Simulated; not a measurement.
# HfPbO3 (Pm-3m): a soft mode frozen in

Which phase does HfPbO3 (Pm-3m) fall into along its unstable mode, and how much energy does it gain?

Calculated with an electronic-structure code; DFT PBEsol, scalar-relativistic, plane waves, PAW; PAW set soft_1.

### Step 1. The starting structure

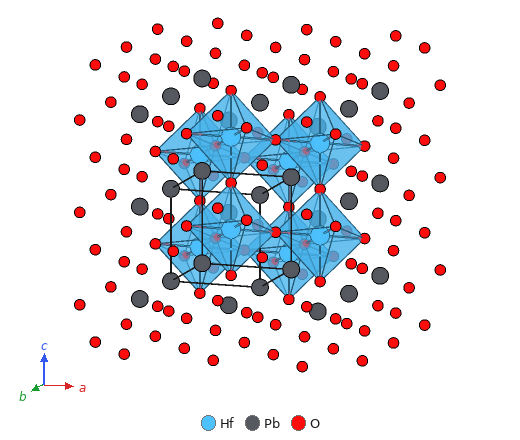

Start, viewed from a free direction; hafnium blue, lead dark grey, oxygen red. 2×2×2 cells are drawn. Some periodic images of atoms are drawn too.

### Step 2. Linear response at the zone centre

The cell comes from relaxations at this level that are not shown. The zone centre is the only wavevector solved here; it holds the modes that light can see, as far as symmetry allows. The response to a homogeneous field gives the Born charges and the dielectric tensor, and its change with displacement the Raman tensors.

Input file input.yaml:

```yaml
crystal:
  lattice:
    - [4.1192472419, 0.0, 0.0]
    - [0.0, 4.1192472419, 0.0]
    - [0.0, 0.0, 4.1192472419]
  atoms:
    - { symbol: Hf, position: [0.5, 0.5, 0.5] }
    - { symbol: Pb, position: [0.0, 0.0, 0.0] }
    - { symbol: O, position: [0.0, 0.5, 0.5] }
    - { symbol: O, position: [0.5, 0.0, 0.5] }
    - { symbol: O, position: [0.5, 0.5, 0.0] }
kpoints:
  mp_grid: { grid: [12, 12, 12] }
hamiltonian:
  xc: pbesol
  pseudopotentials: { kind: paw, paw: { folder: soft_1 }, xc_functional: pbe }
scf:
  occupations: { method: fixed }
output:
  eigenvalues: true
phonons:
  method: dfpt
  dielectric: true
  rigid_motions: translations
  raman: true
```

Started as:

```console
> dft run input.yaml --threads 4 --pin off --max-ram 10240MiB --backend cpu --events-out ev --progress --plain --runs-dir out
```

Numbers of over 12 decimals in the logs are rounded to 6 here.

The log of the run:

```text
Engine: dft, aarch64-unknown-linux-gnu
Pseudopotentials: kind: paw
Pseudopotential: Hf, paw, valence charge 26, recommended cutoff 420 eV (normal), soft_1/Hf.paw
Pseudopotential: Pb, paw, valence charge 14, recommended cutoff 420 eV (normal), soft_1/Pb.paw
Pseudopotential: O, paw, valence charge 6, recommended cutoff 420 eV (normal), soft_1/O.paw
Functional definition: PBEsol
  exchange = pbesol_x
  correlation = pbesol_c
Crystal: 5 atoms, lattice volume = 69.896 Å³
Basis set: ecut = 420 eV, 1357 PW (Γ), exchange–correlation on 60×60×60 points (8 copies of the dense FFT grid, shifted against one another)
Bands: 35, of which v1, the nominal top of the filled ones, is band 29 counted from 1 (28 counted from 0)
Symmetry: 48 space group operations
k-points: 518 of 1728 (irreducible under 2 space group operations, time reversal used)
Non-local potential: Hf, projectors of the file, l = 0: 3, l = 1: 2, l = 2: 2, l = 3: 3
Non-local potential: Pb, projectors of the file, l = 0: 2, l = 1: 2, l = 2: 2, l = 3: 1
Non-local potential: O, projectors of the file, l = 0: 2, l = 1: 2, l = 2: 1
PAW form: soft (Blöchl's): semilocal exchange-correlation on the pseudo side does not see the compensation charge
PAW frozen core: Hf, regenerated for the run's functional, and the local potential with it (the file was generated under x = pbe(κ = 0.804, μ = 0.219515), c = pbe(β = 0.066725))
PAW frozen core: Pb, regenerated for the run's functional, and the local potential with it (the file was generated under x = pbe(κ = 0.804, μ = 0.219515), c = pbe(β = 0.066725))
PAW frozen core: O, regenerated for the run's functional, and the local potential with it (the file was generated under x = pbe(κ = 0.804, μ = 0.219515), c = pbe(β = 0.066725))
PAW one-centre angular grid: Hf, 590 points (default); XC on 64 Gauss nodes
PAW one-centre angular grid: Pb, 590 points (default); XC on 64 Gauss nodes
PAW one-centre angular grid: O, 110 points (default); XC on 64 Gauss nodes
Initial density: superposition of atomic densities (chi_scale 0.1, normalization cell, long waves kept (reshape's long-wave potential 0.01 eV rms))
Initial wavefunctions: pseudopotential atomic-orbital guess
Functional: x = pbesol(κ = 0.804, μ = 0.123457), c = pbesol(β = 0.046)
SCF iter   1: F=—  HF=-29047.035969 eV  |F-HF|=—  |Δ(HF+E_count)|=         —  Δρ=9.24e-2  dr2=9.34e0  ethr=3.10e-3  ⟨swp⟩=4.3  Hψ=57342  notcnv=0  defer=1508
preconditioner: auto → Resta (q_TF=auto, 2.645 Å⁻¹)  ε∞=5.2  [insulator: Δε(μ)=1.546 eV  Ē_g=15.396 eV  n_scr=26 (ndim 8)  ℏωp=31.4 eV  f_vac=0.000  ε∞_Penn≈5.2]
SCF iter   2: F=—  HF=-29044.560342 eV  |F-HF|=—  |Δ(HF+E_count)|=    2.48e0  Δρ=4.23e-2  dr2=2.41e0  ethr=3.10e-3  ⟨swp⟩=3.0  Hψ=40526  notcnv=0  defer=1749
SCF iter   3: F=—  HF=-29043.760578 eV  |F-HF|=—  |Δ(HF+E_count)|=   8.00e-1  Δρ=3.10e-2  dr2=6.72e-1  ethr=3.10e-3  ⟨swp⟩=2.9  Hψ=40285  notcnv=0  defer=1781
SCF iter   4: F=—  HF=-29043.469997 eV  |F-HF|=—  |Δ(HF+E_count)|=   2.91e-1  Δρ=9.32e-3  dr2=4.95e-2  ethr=1.16e-3  ⟨swp⟩=2.4  Hψ=39220  notcnv=0  defer=1951
SCF iter   5: F=—  HF=-29043.475387 eV  |F-HF|=—  |Δ(HF+E_count)|=   5.39e-3  Δρ=5.47e-3  dr2=1.84e-2  ethr=8.53e-5  ⟨swp⟩=3.2  Hψ=34610  notcnv=0  defer=2032
SCF iter   6: F=—  HF=-29043.471007 eV  |F-HF|=—  |Δ(HF+E_count)|=   4.38e-3  Δρ=1.04e-3  dr2=1.04e-3  ethr=3.18e-5  ⟨swp⟩=2.2  Hψ=28865  notcnv=0  defer=2036
SCF iter   7: F=—  HF=-29043.470954 eV  |F-HF|=—  |Δ(HF+E_count)|=   5.29e-5  Δρ=4.71e-4  dr2=1.44e-4  ethr=1.79e-6  ⟨swp⟩=2.1  Hψ=33380  notcnv=0  defer=2049
SCF iter   8: F=—  HF=-29043.471042 eV  |F-HF|=—  |Δ(HF+E_count)|=   8.85e-5  Δρ=7.87e-5  dr2=4.22e-6  ethr=2.48e-7  ⟨swp⟩=2.0  Hψ=31872  notcnv=0  defer=1805
SCF iter   9: F=—  HF=-29043.471052 eV  |F-HF|=—  |Δ(HF+E_count)|=   9.17e-6  Δρ=1.90e-5  dr2=2.32e-7  ethr=7.28e-9  ⟨swp⟩=2.0  Hψ=32313  notcnv=0  defer=865
SCF iter  10: F=—  HF=-29043.471052 eV  |F-HF|=—  |Δ(HF+E_count)|=   3.67e-9  Δρ=2.55e-6  dr2=4.77e-9  ethr=4.01e-10  ⟨swp⟩=2.2  Hψ=29566  notcnv=0  defer=864
SCF iter  11: F=—  HF=-29043.471052 eV  |F-HF|=—  |Δ(HF+E_count)|=   1.80e-9  Δρ=1.04e-6  dr2=9.35e-10  ethr=8.23e-12  ⟨swp⟩=2.1  Hψ=28966  notcnv=0  defer=864
SCF iter  12: F=-29043.471052 eV  HF=-29043.471052 eV  |F-HF|=7.28e-12  |Δ(HF+E_count)|=  1.35e-10  Δρ=1.43e-7  dr2=1.44e-11  ethr=1.00e-12  ⟨swp⟩=12.1  Hψ=126291  notcnv=0
SCF 1 converged in 12 iterations: F = -29043.471052 eV  dr2 = 1.44e-11
  greatest PAW one-centre occupation: 0.999 electrons in one spin orbital (limit 2), on the Hf atom at site 0 (counted from 0), in its partial waves of l = 0
DFPT response loops at Γ: preconditioner auto → none (the input reference at scf.mixing.eps_inf says where Resta's filter doesn't serve); β = 0.50; Broyden in place of MSR1
── the response to a field inside a basis, on 12×12×12 k-points: an SCF that follows is theirs, and a resumed run solves both again ──
Bands: 30, of which v1, the nominal top of the filled ones, is band 29 counted from 1 (28 counted from 0)
k-points: 56
Initial density: handed on by an earlier stage of this run
Initial wavefunctions: pseudopotential atomic-orbital guess (no wavefunctions were taken with the density)
Eigensolver: Dense (56 Hₖ)
SCF iter   1: F=—  HF=-29043.450282 eV  |F-HF|=—  |Δ(HF+E_count)|=         —  Δρ=3.26e-4  dr2=1.25e-5  ethr=1.00e-1
preconditioner: auto → Resta (q_TF=auto, 2.645 Å⁻¹)  ε∞=6.2  [insulator: Δε(μ)=2.535 eV  Ē_g=14.636 eV  n_scr=26 (ndim 8)  ℏωp=33.2 eV  f_vac=0.004  ε∞_Penn≈6.2]
SCF iter   2: F=—  HF=-29043.450279 eV  |F-HF|=—  |Δ(HF+E_count)|=   3.44e-6  Δρ=1.67e-4  dr2=7.82e-6  ethr=2.15e-8
SCF iter   3: F=—  HF=-29043.450279 eV  |F-HF|=—  |Δ(HF+E_count)|=   1.58e-7  Δρ=8.62e-5  dr2=1.14e-6  ethr=1.35e-8
SCF iter   4: F=—  HF=-29043.450279 eV  |F-HF|=—  |Δ(HF+E_count)|=   1.40e-7  Δρ=5.10e-6  dr2=7.59e-9  ethr=1.96e-9
SCF iter   5: F=—  HF=-29043.450279 eV  |F-HF|=—  |Δ(HF+E_count)|=   1.49e-8  Δρ=2.91e-6  dr2=4.11e-9  ethr=1.31e-11
SCF iter   6: F=—  HF=-29043.450279 eV  |F-HF|=—  |Δ(HF+E_count)|=   4.40e-9  Δρ=8.19e-7  dr2=1.94e-10  ethr=7.09e-12
SCF iter   7: F=-29043.450279 eV  HF=-29043.450279 eV  |F-HF|=0.00e0  |Δ(HF+E_count)|=  1.46e-10  Δρ=1.38e-7  dr2=1.18e-11  ethr=1.00e-12
SCF 1 converged in 7 iterations: F = -29043.450279 eV  dr2 = 1.18e-11
DFPT response loops at Γ: mixed as the last ones told, above
DFPT response loops at Γ: mixed as the last ones told, above
SCF converged after 12 iterations
Free energy (F): -29043.471052 eV
Harris-Foulkes:  -29043.471052 eV  (|F-HF|=7.28e-12)
Internal energy: -29043.471052 eV  (E = F + TS)
E sigma→0 (E₀):  -29043.471052 eV
Fermi energy:    10.999067 eV
--- Per-component energies (eV) ---
  E_band       = -87.800536
  E_kinetic    = 1200.219404
  E_local      = -9383.699002  (includes V_loc(G=0)·N_el)
  E_nonlocal   = 537.156812
  E_hartree    = 4343.659631
  E_xc         = -681.925250
  E_vxc        = -665.892148  (∫ρ·V_xc dr)
  E_paw        = -18289.889735  (= ΣΔE_a)
  E_vpaw       = -462.907027  (= ΣTr[D̂ρ^β])
  E_aug_tail   = 0.002334  (compensation charges beyond the density's cutoff)
  E_ewald      = -6770.414334
  E_core_change = 1.419090  (= ΣΔE_core)
  E_smearing   = -0.000000  (= −TS)
  E_closure    = -0.000000  (closes the sum)
  Σ components = -29043.471052   (vs F -29043.471052, Δ=0.00e0)
--- Band table (eV; the first three rows and the last of 518) ---
  k-point 0: bands = [... 25 lower, 9.9845, 10.6338, 10.6338, 10.6338, 15.2000, 15.2000, 15.2000, 17.6031, ... 2 higher]
  k-point 1: bands = [... 25 lower, 9.9672, 10.4328, 10.6121, 10.6121, 15.2036, 15.3471, 15.3471, 17.1515, ... 2 higher]
  k-point 2: bands = [... 25 lower, 9.9202, 10.0529, 10.5781, 10.5781, 15.2134, 15.7159, 15.7159, 16.2495, ... 2 higher]
  k-point 517: bands = [... 25 lower, 7.0520, 10.9461, 10.9461, 10.9461, 16.8350, 16.8350, 16.8350, 19.1371, ... 2 higher]
--- Phonons (Γ-DFPT): 4 representative perturbations + reference, on 518 of 1728 k-points (Σ response iterations 16) ---
  k mesh reduced under 2 symmetry operations, with k and −k counted as one. Each operation leaves every solved perturbation unchanged. A smaller set is not considered because the run solves the response to a homogeneous field
  ASR residual: 7.000e-5 → 0.000e0 eV/Å²; symmetrization residual: 1.206e-5 eV/Å²
  ASR residual per site (eV/Å²): 2.75e-5 3.52e-5 7.00e-5 7.00e-5 7.00e-5
  Γ frequencies (cm⁻¹): -119.12 -119.12 -119.12 0.00 0.00 0.00 108.70 108.70 108.70 140.84 140.84 140.84 568.90 568.90 568.90
  ε∞ (high-frequency dielectric tensor):
        6.762493     0.000000     0.000000
        0.000000     6.762493     0.000000
        0.000000     0.000000     6.762493
  softest optical mode at Γ: -119.12 cm⁻¹; the repairs (sum rule, projections) moved no ω² at Γ by more than (2.07 cm⁻¹)²
  Born effective charges Z* (e; rows j = field, columns β = displacement):
    site 0:
         5.71244    0.00000   -0.00000
         0.00000    5.71244    0.00000
         0.00000    0.00000    5.71244
    site 1:
         3.92839    0.00000   -0.00000
        -0.00000    3.92839    0.00000
        -0.00000    0.00000    3.92839
    site 2:
        -4.65857   -0.00000   -0.00000
        -0.00000   -2.49113    0.00000
         0.00000    0.00000   -2.49113
    site 3:
        -2.49113    0.00000    0.00000
         0.00000   -4.65857    0.00000
         0.00000    0.00000   -2.49113
    site 4:
        -2.49113    0.00000   -0.00000
         0.00000   -2.49113   -0.00000
         0.00000   -0.00000   -4.65857
  Z* charge neutrality: 1.015e-3 e pre-enforcement
  solved inside a basis spanned on kpoints, on 12×12×12 k-points transformed towards the longest dipole: ε∞ is read to err by 1.9e-2, Z* by 2.8e-2 e (field_mesh: kpoints solves on kpoints); Z* is corrected for what the basis lacks
  Raman tensors (in the event stream and the table raman_tensors.tsv): an entry may err by 4.8e-3 Å², one of the second-order susceptibility by 7.1e-19 pm/V (basis, points and sum rule); their sum over the sites missed zero by 1.573e-20 Å² ahead of its enforcement
  optical modes at Γ without the LO–TO term, one row a degenerate level:
      ω (cm⁻¹)  modes    IR ((D/Å)²/amu)  static Raman (Å⁴/amu)  depolarisation
       -119.12      3            68.4890                 0.0000               —
        108.70      3             0.0000                 0.0000               —
        140.84      3            35.8419                 0.0000               —
        568.90      3            61.0551                 0.0000               —
  optical modes at Γ + LO–TO along q̂ = [1.0000, 0.0000, 0.0000]:
      ω (cm⁻¹)  modes    IR ((D/Å)²/amu)  static Raman (Å⁴/amu)  depolarisation
       -119.12      2            45.6594                 0.0000               —
         76.45      1             0.4158                 0.0000               —
        108.70      3             0.0000                 0.0000               —
        140.84      2            23.8946                 0.0000               —
        331.42      1            14.4284                 0.0000               —
        568.90      2            40.7034                 0.0000               —
        679.98      1            40.2845                 0.0000               —
  optical modes at Γ + LO–TO along q̂ = [0.0000, 1.0000, 0.0000]:
      ω (cm⁻¹)  modes    IR ((D/Å)²/amu)  static Raman (Å⁴/amu)  depolarisation
       -119.12      2            45.6594                 0.0000               —
         76.45      1             0.4158                 0.0000               —
        108.70      3             0.0000                 0.0000               —
        140.84      2            23.8946                 0.0000               —
        331.42      1            14.4284                 0.0000               —
        568.90      2            40.7034                 0.0000               —
        679.98      1            40.2845                 0.0000               —
  optical modes at Γ + LO–TO along q̂ = [0.0000, 0.0000, 1.0000]:
      ω (cm⁻¹)  modes    IR ((D/Å)²/amu)  static Raman (Å⁴/amu)  depolarisation
       -119.12      2            45.6594                 0.0000               —
         76.45      1             0.4158                 0.0000               —
        108.70      3             0.0000                 0.0000               —
        140.84      2            23.8946                 0.0000               —
        331.42      1            14.4284                 0.0000               —
        568.90      2            40.7034                 0.0000               —
        679.98      1            40.2845                 0.0000               —
```

Run time: 9.5 min. Hardware: 4 threads of Arm Neoverse V1, shared host; peak memory 4.8 GiB; 37 min of CPU time.

The column dr2 measures how far the density is from self-consistency, as an energy; F and HF (Harris–Foulkes) agree once it is small.

Numbers from this step:

| Item | Value |
| --- | --- |
| gap on the k-mesh | 2.380 eV |
| volume per atom | 13.98 Å³ |
| sum-rule residual before enforcement | 7.00e-5 eV/Å² |
| miss of the charge sum rule | 0.001015 e |
| estimated error of the dielectric tensor | 0.01888 |
| estimated error of the Born charges | 0.02753 e |
| point group | m-3m |
| highest optical mode at the zone centre (no LO-TO term) | 568.9 cm⁻¹ |
| lowest optical zone-centre mode | -119.1 cm⁻¹ |
| mean high-frequency dielectric constant | 6.763 |
| largest Born charge (third of the trace) | 5.712 e |
| top of the zone-centre spectrum with the field | 680.0 cm⁻¹ |

Without the LO-TO term. Patterns of degenerate modes are one choice out of their space. The modes at Γ (shares of kinetic energy by element, %) (negative means imaginary):

```
mode  frequency (cm⁻¹)  symmetry  Hf %  Pb %  O %
   1            -119.1       T1u     5    33   62
   2            -119.1       T1u     5    33   62
   3            -119.1       T1u     5    33   62
   4               0.0  acoustic    41    48   11
   5               0.0  acoustic    41    48   11
   6               0.0  acoustic    41    48   11
   7             108.7       T2u     0     0  100
   8             108.7       T2u     0     0  100
   9             108.7       T2u     0     0  100
  10             140.8       T1u    51    19   30
  11             140.8       T1u    51    19   29
  12             140.8       T1u    51    19   29
  13             568.9       T1u     2     0   98
  14             568.9       T1u     2     0   98
  15             568.9       T1u     2     0   98
```

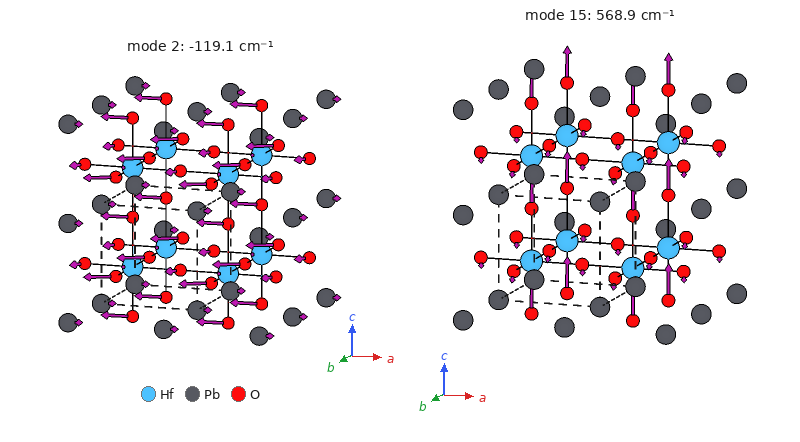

Displacement patterns of modes 2 and 15 at Γ; arrows are exaggerated. 2×2×2 cells are drawn. Some periodic images of atoms are drawn too.

Before it was imposed, the acoustic sum rule was missed by 7.0e-5 eV/Å² and the charge sum rule by 0.0010 e. Small misses are needed for a sound result but don't prove that mesh and cutoff are converged. The lowest optical mode is imaginary, 119.1i cm⁻¹, so the energy falls along it.

### Step 3. The mode frozen in, largest atomic shift 0 Å

The mode followed lies at Γ with frequency 119.1i cm⁻¹ and is 3-fold degenerate, the softest among the wavevectors solved. At small amplitude the distorted cell has space group no. 160 by a symmetry search on the positions. The undistorted cell that holds it gives the zero of energy on the same k mesh.

Edit input.yaml of step 2 so:

```diff
@@ -17,9 +17,6 @@
 scf:
-  occupations: { method: fixed }
+  occupations: { method: gaussian, width: 0.02 }
 output:
+  forces: true
+  stress: true
   eigenvalues: true
-phonons:
-  method: dfpt
-  dielectric: true
-  rigid_motions: translations
-  raman: true
```

The log of the run:

```text
[...]
Crystal: 5 atoms, lattice volume = 69.896 Å³
Basis set: ecut = 420 eV, 1357 PW (Γ), exchange–correlation on 60×60×60 points (8 copies of the dense FFT grid, shifted against one another)
Bands: 35, of which v1, the nominal top of the filled ones, is band 29 counted from 1 (28 counted from 0)
Symmetry: 48 space group operations
[...]
k-points: 84 of 1728
[...]
--- Band table (eV; the first three rows and the last of 84) ---
  k-point 0: bands = [... 25 lower, 9.9845, 10.6338, 10.6338, 10.6338, 15.2000, 15.2000, 15.2000, 17.6031]
  k-point 1: bands = [... 25 lower, 9.9672, 10.4328, 10.6121, 10.6121, 15.2036, 15.3470, 15.3470, 17.1515]
  k-point 2: bands = [... 25 lower, 9.9202, 10.0529, 10.5781, 10.5781, 15.2133, 15.7159, 15.7159, 16.2495]
  k-point 83: bands = [... 25 lower, 7.0520, 10.9461, 10.9461, 10.9461, 16.8350, 16.8350, 16.8350, 19.1371]
[key lines of the parts left out:]
SCF converged after 10 iterations
Free energy (F): -29043.471052 eV
Fermi energy:    12.189266 eV
P = ⅓ Tr σ = -0.0029 GPa (-0.029 kbar)
```

Run time: 4.2 s. Hardware: 4 threads; peak memory 0.48 GiB.

Numbers from this step:

| Property | Result |
| --- | --- |
| pressure | -0.002879 GPa |
| energy from the undistorted cell | 0 meV/atom |

At this level the gap is 2.38 eV on the k-mesh of the self-consistent run, which can miss the band edges.

### Step 4. The mode frozen in, largest atomic shift 0.32 Å

The atoms are moved along the unstable eigenvector, the largest shift by 0.32 Å, with the cell fixed.

input.yaml, the sections that differ from step 3:

```yaml
crystal:
  lattice:
    - [4.1192472419, 0.0, 0.0]
    - [0.0, 4.1192472419, 0.0]
    - [0.0, 0.0, 4.1192472419]
  atoms:
    - { symbol: Hf, position: [0.4931818377, 0.5068181623, 0.5068181623] }
    - { symbol: Pb, position: [0.015774081, -0.015774081, -0.015774081] }
    - { symbol: O, position: [-0.0235157011, 0.5523537517, 0.5523537517] }
    - { symbol: O, position: [0.4476462483, 0.0235157011, 0.5523537517] }
    - { symbol: O, position: [0.4476462483, 0.5523537517, 0.0235157011] }
# kpoints, hamiltonian, scf, output: as in step 3
```

The log of the run:

```text
[...]
Crystal: 5 atoms, lattice volume = 69.896 Å³
Basis set: ecut = 420 eV, 1357 PW (Γ), exchange–correlation on 60×60×60 points (8 copies of the dense FFT grid, shifted against one another)
Bands: 35, of which v1, the nominal top of the filled ones, is band 29 counted from 1 (28 counted from 0)
Symmetry: 6 space group operations
[...]
k-points: 189 of 1728 (time reversal used)
[...]
k-point 0: bands = [... 25 lower, 9.9230, 9.9680, 10.3520, 10.3520, 15.5117, 15.5117, 16.0457, 17.3066, ... 1 higher]
  k-point 1: bands = [... 25 lower, 9.9110, 9.9176, 10.3172, 10.3588, 15.5146, 15.6288, 16.0449, 17.0292, ... 1 higher]
  k-point 2: bands = [... 25 lower, 9.8041, 9.8583, 10.2245, 10.3737, 15.5519, 15.9235, 16.0998, 16.3312, ... 1 higher]
  k-point 188: bands = [... 25 lower, 7.2708, 10.7751, 10.7751, 10.9276, 17.1445, 17.1445, 17.4830, 18.2349, ... 1 higher]
[key lines of the parts left out:]
SCF converged after 10 iterations
Free energy (F): -29043.590562 eV
Fermi energy:    12.371592 eV
P = ⅓ Tr σ = 0.4537 GPa (4.537 kbar)
```

Wall time 16 s (4 threads); peak memory 0.61 GiB.

This step gave:

```yaml
pressure: 0.4537 GPa
gap_on_the_k_mesh: 2.715 eV
energy_from_the_undistorted_cell: -23.90 meV/atom
```

The energy, extrapolated to zero smearing, is -23.90 meV/atom against the undistorted cell.

The run ends at a pressure of 0.45 GPa, with forces up to 0.69 eV/Å.

[end of part 1 of 3]

[Logs are printed without paths, hosts, clocks, repeated set-up lines and the standing remarks that a program may print on its own settings, such as how far it seeks lower states.]

[Hosts, paths, dates, database ids (printed as entryN), source tags and the programs' standing remarks are cut or masked in the printed files.]
